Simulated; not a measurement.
## Preparing CsCdCl3 (Pm-3m) as a host crystal

Aim: the runs on the perfect crystal CsCdCl3 (Pm-3m) that a defect calculation needs first.

Method: plane-wave PAW DFT, PBEsol; relaxation of the host's cell and atoms, in the first sound run; inputs show where later runs differ.

## 1. Starting point

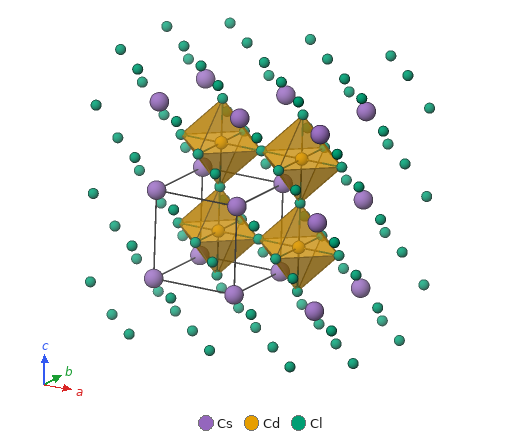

The starting structure, seen from a free direction (caesium purple, cadmium orange, chlorine teal). 2×1×2 cells are drawn. Some periodic images of atoms are drawn too.

## 2. Host cell relaxation

Lattice and positions are set free, within the symmetry that the program keeps.

File cell/input.yaml:

```yaml
crystal:
  lattice:
    - [5.2644017, 0.0, 0.0]
    - [0.0, 5.2644017, 0.0]
    - [0.0, 0.0, 5.2644017]
  atoms:
    - { symbol: Cs, position: [0.0, 0.0, 0.0] }
    - { symbol: Cd, position: [0.5, 0.5, 0.5] }
    - { symbol: Cl, position: [0.0, 0.5, 0.5] }
    - { symbol: Cl, position: [0.5, 0.5, 0.0] }
    - { symbol: Cl, position: [0.5, 0.0, 0.5] }
basis:
  ecutwfc: 420
  xc_grid: 2
hamiltonian:
  xc: pbesol
kpoints:
  mp_grid: { grid: [5, 5, 5] }
scf:
  occupations: { method: fixed }
  max_iter: 100
relax:
  f_tol: 0.005
  max_steps: 60
  cell: {}
output:
  forces: true
  stress: true
checkpoint:
  write: "../cell.run"
  compress: false
  write_wavefunctions: false
  write_every: 100000
```

Started as:

```console
dft run input.yaml --threads 32 --pin off --max-ram 131891MiB --backend cpu --events-out ev --progress --plain --runs-dir out
```

Numbers of over 12 decimals in the logs are rounded to 6 here.

What it wrote:

```text
[... repeated set-up lines and file paths are left out, and long positions are rounded to six places ...]
Engine: dft, aarch64-unknown-linux-gnu
Pseudopotentials: kind: paw
Pseudopotential: Cs, paw, valence charge 9, recommended cutoff 420 eV (normal), Cs.paw
Pseudopotential: Cd, paw, valence charge 20, recommended cutoff 420 eV (normal), Cd.paw
Pseudopotential: Cl, paw, valence charge 7, recommended cutoff 420 eV (normal), Cl.paw
Functional definition: PBEsol
  exchange = pbesol_x
  correlation = pbesol_c
Crystal: 5 atoms, lattice volume = 145.897 Å³
Basis set: ecut = 420 eV, 2897 PW (Γ), exchange–correlation on 72×72×72 points (8 copies of the dense FFT grid, shifted against one another)
Bands: 30, of which v1, the nominal top of the filled ones, is band 25 counted from 1 (24 counted from 0)
Symmetry: 48 space group operations
Space group: Pm-3m (ITA 221), of the structure as read, at distance tolerance 5.3e-5 Å
k-points: 10 of 125
Non-local potential: Cs, projectors of the file, l = 0: 3, l = 1: 2, l = 2: 2, l = 3: 2
Non-local potential: Cd, projectors of the file, l = 0: 3, l = 1: 2, l = 2: 2, l = 3: 1
Non-local potential: Cl, projectors of the file, l = 0: 2, l = 1: 2, l = 2: 2
PAW form: soft (Blöchl's): semilocal exchange-correlation on the pseudo side does not see the compensation charge
PAW frozen core: Cs, regenerated for the run's functional, and the local potential with it (the file was generated under x = pbe(κ = 0.804, μ = 0.219515), c = pbe(β = 0.066725))
PAW frozen core: Cd, regenerated for the run's functional, and the local potential with it (the file was generated under x = pbe(κ = 0.804, μ = 0.219515), c = pbe(β = 0.066725))
PAW frozen core: Cl, regenerated for the run's functional, and the local potential with it (the file was generated under x = pbe(κ = 0.804, μ = 0.219515), c = pbe(β = 0.066725))
PAW one-centre angular grid: Cs, 194 points (default); XC on 64 Gauss nodes
PAW one-centre angular grid: Cd, 590 points (default); XC on 64 Gauss nodes
PAW one-centre angular grid: Cl, 110 points (default); XC on 64 Gauss nodes
Initial density: superposition of atomic densities (neutral atoms: chi_scale 0, normalization atom), corrected by the library's trained network
Initial wavefunctions: pseudopotential atomic-orbital guess
Functional: x = pbesol(κ = 0.804, μ = 0.123457), c = pbesol(β = 0.046)
SCF iter   1: F=—  HF=-16959.725576 eV  |Δ(HF+E_count)|=         —  Δρ=4.33e-3  dr2=3.53e-2  Hψ=1106
preconditioner: auto → Resta (q_TF=auto, 2.282 Å⁻¹)  ε∞=3.6  [insulator: Δε(μ)=1.679 eV  Ē_g=12.474 eV  n_scr=26 (ndim 8)  ℏωp=19.9 eV  f_vac=0.045  ε∞_Penn≈3.6]
SCF iter   2: F=—  HF=-16959.715847 eV  |Δ(HF+E_count)|=   9.73e-3  Δρ=1.63e-3  dr2=5.05e-3  Hψ=594
SCF iter   3: F=—  HF=-16959.714836 eV  |Δ(HF+E_count)|=   1.01e-3  Δρ=4.33e-4  dr2=1.93e-4  Hψ=452
automatic band count: iteration 3 solves 29 bands in place of 30: the levels show a gap, and the empty bands left out lie too high to hold charge; the band table lists the bands solved (type scf.n_extra_bands for more)
SCF iter   4: F=—  HF=-16959.714945 eV  |Δ(HF+E_count)|=   1.09e-4  Δρ=1.42e-4  dr2=2.83e-5  Hψ=492
SCF iter   5: F=—  HF=-16959.715003 eV  |Δ(HF+E_count)|=   5.80e-5  Δρ=3.13e-5  dr2=1.65e-6  Hψ=530
SCF iter   6: F=—  HF=-16959.715007 eV  |Δ(HF+E_count)|=   3.07e-6  Δρ=9.27e-6  dr2=1.69e-7  Hψ=490
SCF iter   7: F=-16959.715007 eV  HF=-16959.715007 eV  |Δ(HF+E_count)|=   1.14e-7  Δρ=2.32e-6  dr2=1.36e-8  Hψ=1040
SCF 1 converged in 7 iterations: F = -16959.715007 eV  dr2 = 1.36e-8
  greatest PAW one-centre occupation: 1.000 electrons in one spin orbital (limit 2), on the Cd atom at site 1 (counted from 0), in its partial waves of l = 0
relax step   1: F+E_penalty+E_count = -16959.71500665 eV  Δ(F+E_penalty+E_count) = +0.000e0 eV  max|allowed force component| = 3.056e-29 eV/Å  Δτ_max = 0.0000 Å  P = -1.144 GPa  Ω = 145.897 Å³  (7 SCF iters, dr2 threshold 1.00e-7 eV, accepted)
[... the SCF cycles and remarks between the steps are left out from here to the last step ...]
relax step   2: F+E_penalty+E_count = -16959.73297812 eV  Δ(F+E_penalty+E_count) = -1.797e-2 eV  max|allowed force component| = 4.682e-29 eV/Å  Δτ_max = 0.0000 Å  P = -0.268 GPa  Ω = 141.938 Å³  energy of the carried Pulay correction = +2.206e-4 eV  (5 SCF iters, dr2 threshold 5.00e-7 eV, accepted)
relax step   3: F+E_penalty+E_count = -16959.73395781 eV  Δ(F+E_penalty+E_count) = -9.797e-4 eV  max|allowed force component| = 2.071e-29 eV/Å  Δτ_max = 0.0000 Å  P = +0.020 GPa  Ω = 140.771 Å³  energy of the carried Pulay correction = +2.868e-4 eV  (5 SCF iters, dr2 threshold 1.79e-7 eV, accepted)
Initial wavefunctions: pseudopotential atomic-orbital guess (no wavefunctions were taken with the density)
iter 1 solved again at ethr=1.50e-7 eV; its pass at ethr=3.10e-3 eV (dr2=7.50e-5 eV) is discarded
SCF iter   1: F=—  HF=-16959.733612 eV  |Δ(HF+E_count)|=         —  Δρ=3.93e-5  dr2=4.11e-7  Hψ=1964
SCF iter   2: F=—  HF=-16959.733667 eV  |Δ(HF+E_count)|=   5.43e-5  Δρ=1.74e-5  dr2=1.00e-7  Hψ=540
SCF iter   3: F=—  HF=-16959.733667 eV  |Δ(HF+E_count)|=   4.03e-8  Δρ=5.27e-6  dr2=9.03e-9  Hψ=371
SCF iter   4: F=—  HF=-16959.733667 eV  |Δ(HF+E_count)|=   3.86e-9  Δρ=4.33e-7  dr2=3.32e-10  Hψ=537
SCF iter   5: F=-16959.733667 eV  HF=-16959.733667 eV  |Δ(HF+E_count)|=  1.09e-10  Δρ=1.06e-7  dr2=3.92e-11  Hψ=1055
SCF 4 converged in 5 iterations: F = -16959.733667 eV  dr2 = 3.92e-11
relax step   4: F+E_penalty+E_count = -16959.73366682 eV  Δ(F+E_penalty+E_count) = +2.910e-4 eV  max|allowed force component| = 6.258e-30 eV/Å  Δτ_max = 0.0000 Å  P = +0.020 GPa  Ω = 140.771 Å³  stress off target by 2.04e-2 GPa  SCF on the basis re-selected at this cell (its energy is not comparable with the rows above)  (5 SCF iters)
basis re-selected at this cell: Δ(F+E_penalty+E_count) = +2.910e-4 eV, ΔP = +0.001 GPa vs the last step (what re-selecting the basis moved, of the pressure what is left beyond the Pulay correction that the steps carried, after the strain that the cell walked [...]
SCF converged after 5 iterations
Free energy (F): -16959.733667 eV
Harris-Foulkes:  -16959.733667 eV  (|F-HF|=7.28e-12)
Internal energy: -16959.733667 eV  (E = F + TS)
E sigma→0 (E₀):  -16959.733667 eV
Fermi energy:    3.695091 eV
--- Per-component energies (eV) ---
  E_band       = -621.212553
  E_kinetic    = 1130.248099
  E_local      = -5634.803462  (includes V_loc(G=0)·N_el)
  E_nonlocal   = 156.675647
  E_hartree    = 2496.938166
  E_xc         = -665.884500
  E_vxc        = -711.080184  (∫ρ·V_xc dr)
  E_paw        = -10924.613263  (= ΣΔE_a)
  E_vpaw       = -556.129473  (= ΣTr[D̂ρ^β])
  E_aug_tail   = 0.000289  (compensation charges beyond the density's cutoff)
  E_ewald      = -3519.016061
  E_core_change = 0.721416  (= ΣΔE_core)
  E_smearing   = -0.000000  (= −TS)
  E_closure    = 0.000000  (closes the sum)
  Σ components = -16959.733667   (vs F -16959.733667, Δ=0.00e0)
--- Forces (eV/Å), atoms counted from 1 ---
  atom   1  Cs    -0.00000000     0.00000000     0.00000000
  atom   2  Cd     0.00000000     0.00000000    -0.00000000
  atom   3  Cl    -0.00000000    -0.00000000    -0.00000000
  atom   4  Cl    -0.00000000    -0.00000000    -0.00000000
  atom   5  Cl     0.00000000    -0.00000000     0.00000000
  max |Σ_I F_I| component: 1.08e-29 eV/Å
--- Stress (GPa, compression-positive) ---
        0.020366      -0.000000       0.000000
       -0.000000       0.020366       0.000000
        0.000000       0.000000       0.020366
  P = ⅓ Tr σ = 0.0204 GPa (0.204 kbar)
--- Relaxed structure (3 steps of the walk, 3 accepted, 1 SCFs on fresh bases) ---
  F+E_penalty+E_count = -16959.73366682 eV   max|allowed force component| = 6.258e-30 eV/Å   (the final SCF, on the basis selected at the relaxed cell)
  cell:  # Å, volume = 140.7712 Å³
    - [5.202012, 0, 0]
    - [0, 5.202012, 0.0]
    - [0, 0.0, 5.202012]
  atoms:
    - { symbol: Cs, position: [0, 0, 0] }
    - { symbol: Cd, position: [0.5, 0.5, 0.5] }
    - { symbol: Cl, position: [0, 0.5, 0.5] }
    - { symbol: Cl, position: [0.5, 0.5, 0] }
    - { symbol: Cl, position: [0.5, 0, 0.5] }
```

Elapsed: 1.1 s, on 32 threads of Arm Neoverse V2, shared host; peak memory 0.32 GiB; 18 s of CPU time.

Step by step:

| step | energy less that of the first step (eV) | largest force component (eV/Å) | pressure (GPa) | volume (Å³) |
| --- | --- | --- | --- | --- |
| 1 | 0.0000 | 0.0000 | -1.14 | 145.90 |
| 2 | -0.0180 | 0.0000 | -0.27 | 141.94 |
| 3 | -0.0190 | 0.0000 | 0.02 | 140.77 |
| 4* | -0.0187 | 0.0000 | 0.02 | 140.77 |

Relaxation steps marked * repeat the geometry before them on a plane-wave basis chosen anew for their cell, so energy and pressure can jump there.

Forces are held to the 48 operations that the run works with; a distortion that breaks them can't arise in this run.

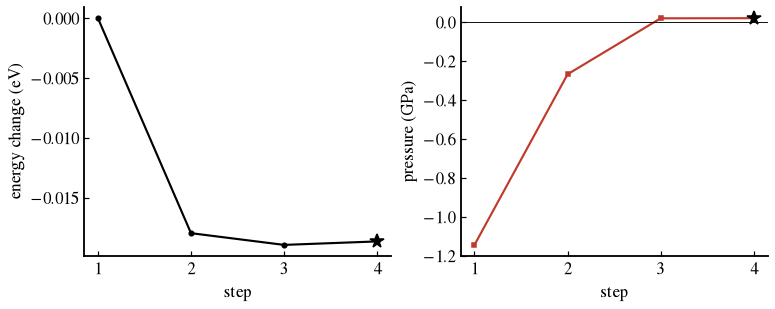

Energy and pressure along the relaxation. Stars mark steps on a basis chosen anew.

| conventional cell, symmetrised | before | after | change |
| --- | --- | --- | --- |
| a (Å) | 5.264 | 5.202 | -1.2 % |
| b (Å) | 5.264 | 5.202 | -1.2 % |
| c (Å) | 5.264 | 5.202 | -1.2 % |
| volume (Å³/atom) | 29.18 | 28.15 | -3.5 % |

The relaxed structure:

```xyz
5
Lattice="5.2020 0.0000 0.0000 0.0000 5.2020 0.0000 0.0000 0.0000 5.2020" Properties=species:S:1:pos:R:3 pbc="T T T"
Cs    0.0000    0.0000    0.0000
Cd    2.6010    2.6010    2.6010
Cl    0.0000    2.6010    2.6010
Cl    2.6010    2.6010    0.0000
Cl    2.6010    0.0000    2.6010
```

Numbers from this step:

```yaml
pressure: 0.02037 GPa
```

The relaxation ends with a pressure of 0.02 GPa.

## 3. Dielectric tensors of the host

The response to a uniform electric field gives the electronic dielectric tensor.

This step: plane-wave PAW DFPT, PBEsol; dielectric tensors, Born charges and zone-centre modes of the host.

File eps/input.yaml:

```yaml
crystal:
  lattice:
    - [5.202011603, 0.0, 0.0]
    - [0.0, 5.202011603, 0.0]
    - [0.0, 0.0, 5.202011603]
  atoms:
    - { symbol: Cs, position: [0.0, 0.0, 0.0] }
    - { symbol: Cd, position: [0.5, 0.5, 0.5] }
    - { symbol: Cl, position: [0.0, 0.5, 0.5] }
    - { symbol: Cl, position: [0.5, 0.5, 0.0] }
    - { symbol: Cl, position: [0.5, 0.0, 0.5] }
basis:
  ecutwfc: 420
hamiltonian:
  xc: pbesol
kpoints:
  mp_grid: { grid: [5, 5, 5] }
scf:
  occupations: { method: fixed }
  max_iter: 100
phonons:
  method: dfpt
  dielectric: true
  rigid_motions: translations
```

What it wrote:

```text
[...]
Crystal: 5 atoms, lattice volume = 140.771 Å³
Basis set: ecut = 420 eV, 2777 PW (Γ), exchange–correlation on 72×72×72 points (8 copies of the dense FFT grid, shifted against one another)
Bands: 30, of which v1, the nominal top of the filled ones, is band 25 counted from 1 (24 counted from 0)
Symmetry: 48 space group operations
k-points: 39 of 125 (irreducible under 2 space group operations, time reversal used)
[...]
SCF iter   1: F=—  HF=-16959.744122 eV  |Δ(HF+E_count)|=         —  Δρ=4.45e-3  dr2=3.53e-2  Hψ=4336
[...]
SCF iter   9: F=-16959.733667 eV  HF=-16959.733667 eV  |Δ(HF+E_count)|=  1.78e-10  Δρ=8.81e-8  dr2=1.10e-11  Hψ=7562
SCF 1 converged in 9 iterations: F = -16959.733667 eV  dr2 = 1.10e-11
[...]
NSCF: frozen V_eff on 7 k-points
DFPT response loops at Γ: preconditioner auto → Resta (q_TF=auto, 2.296 Å⁻¹)  ε∞=5.7 (no band partly filled); β = 1.00, the filter's whole step (`scf.mixing.beta` (0.50) is not read by the response loops at its default; [...]
── the response to a field inside a basis, on 6×6×6 k-points: an SCF that follows is theirs, and a resumed run solves both again ──
Bands: 26, of which v1, the nominal top of the filled ones, is band 25 counted from 1 (24 counted from 0)
k-points: 10 of 216
[...]
Eigensolver: Dense (10 Hₖ)
SCF iter   1: F=—  HF=-16959.709610 eV  |Δ(HF+E_count)|=         —  Δρ=1.97e-4  dr2=9.86e-6
[...]
SCF iter   4: F=-16959.709619 eV  HF=-16959.709619 eV  |Δ(HF+E_count)|=   7.96e-9  Δρ=2.77e-6  dr2=1.37e-8
SCF 1 converged in 4 iterations: F = -16959.709619 eV  dr2 = 1.37e-8
[...]
WARN: field response: ε∞ stands inside a basis, on 6×6×6 points; [...]
SCF converged after 9 iterations
Free energy (F): -16959.733667 eV
[...]
Internal energy: -16959.733667 eV  (E = F + TS)
E sigma→0 (E₀):  -16959.733667 eV
Fermi energy:    3.695088 eV
[...]
--- Band table (eV; the first three rows and the last of 39) ---
[...]
--- Phonons (Γ-DFPT): 4 representative perturbations + reference, on 39 of 125 k-points (Σ response iterations 13) ---
  k mesh reduced under 2 symmetry operations, with k and −k counted as one. Each operation leaves every solved perturbation unchanged. A smaller set is not considered because the run solves the response to a homogeneous field
  ASR residual: 9.397e-5 → 0.000e0 eV/Å²; symmetrization residual: 1.623e-5 eV/Å²
  ASR residual per site (eV/Å²): 5.17e-5 1.92e-5 9.40e-5 9.40e-5 9.40e-5
  Γ frequencies (cm⁻¹): 0.00 0.00 0.00 48.44 48.44 48.44 74.70 74.70 74.70 75.53 75.53 75.53 232.53 232.53 232.53
  ε∞ (high-frequency dielectric tensor):
        3.585338    -0.000000     0.000000
       -0.000000     3.585338     0.000000
        0.000000     0.000000     3.585338
  ε⁰ (static dielectric tensor: ions relaxed, cell fixed):
       12.176772     0.000000     0.000000
        0.000000    12.176772     0.000000
        0.000000     0.000000    12.176772
  ε⁰ − ε∞ (ionic part):
        8.591434     0.000000     0.000000
        0.000000     8.591434     0.000000
        0.000000     0.000000     8.591434
  softest optical mode at Γ: 48.44 cm⁻¹; the repairs (sum rule, projections) moved no ω² at Γ by more than (1.61 cm⁻¹)²
  Born effective charges Z* (e; rows j = field, columns β = displacement):
    site 0:
         1.35261    0.00000    0.00000
         0.00000    1.35261    0.00000
         0.00000    0.00000    1.35261
    site 1:
         2.73111   -0.00000    0.00000
         0.00000    2.73111    0.00000
         0.00000    0.00000    2.73111
    site 2:
        -2.26639   -0.00000    0.00000
        -0.00000   -0.90866    0.00000
         0.00000    0.00000   -0.90866
    site 3:
        -0.90866    0.00000    0.00000
        -0.00000   -0.90866    0.00000
         0.00000    0.00000   -2.26639
    site 4:
        -0.90866    0.00000   -0.00000
         0.00000   -2.26639    0.00000
        -0.00000    0.00000   -0.90866
  Z* charge neutrality: 1.125e-3 e pre-enforcement
  solved inside a basis spanned on kpoints, on 6×6×6 k-points, its susceptibility summed on 10×10×10: ε∞ is read to err by 9.9e-3, Z* by 2.3e-2 e (field_mesh: kpoints solves on kpoints); Z* is corrected for what the basis lacks
  optical modes at Γ without the LO–TO term, one row a degenerate level:
      ω (cm⁻¹)  modes    IR ((D/Å)²/amu)
         48.44      3             0.0190
         74.70      3             0.0000
         75.53      3             8.5833
        232.53      3            10.1954
  optical modes at Γ + LO–TO along q̂ = [1.0000, 0.0000, 0.0000]:
      ω (cm⁻¹)  modes    IR ((D/Å)²/amu)
         48.44      2             0.0127
         48.50      1             0.0003
         74.70      3             0.0000
         75.53      2             5.7222
        120.77      1             1.4543
        232.53      2             6.7970
        267.70      1             4.8113
  optical modes at Γ + LO–TO along q̂ = [0.0000, 1.0000, 0.0000]:
      ω (cm⁻¹)  modes    IR ((D/Å)²/amu)
         48.44      2             0.0127
         48.50      1             0.0003
         74.70      3             0.0000
         75.53      2             5.7222
        120.77      1             1.4543
        232.53      2             6.7970
        267.70      1             4.8113
  optical modes at Γ + LO–TO along q̂ = [0.0000, 0.0000, 1.0000]:
      ω (cm⁻¹)  modes    IR ((D/Å)²/amu)
         48.44      2             0.0127
         48.50      1             0.0003
         74.70      3             0.0000
         75.53      2             5.7222
        120.77      1             1.4543
        232.53      2             6.7970
        267.70      1             4.8113
```

Run time: 9.5 s. Hardware: 32 threads; peak memory 1.2 GiB; 3 min of CPU time.

Electronic dielectric tensor:

```
3.59 0.00 0.00
0.00 3.59 0.00
0.00 0.00 3.59
```

Static dielectric tensor:

```
12.18  0.00  0.00
 0.00 12.18  0.00
 0.00  0.00 12.18
```

The electronic dielectric tensor is isotropic, 3.59. The static dielectric tensor is isotropic, 12.18.

(Continued in part 2 of 2.)

[Logs are printed without paths, hosts, clocks, repeated set-up lines and the standing remarks that a program may print on its own settings, such as how far it seeks lower states.]

[Hosts, paths, dates, database ids (printed as entryN), source tags and the programs' standing remarks are cut or masked in the printed files.]

[Runs of the host that timed out are not shown.]

[For some hosts the program warned that the k-mesh of the response run may be too coarse for force constants and the static dielectric constant; such warnings are not always shown.]
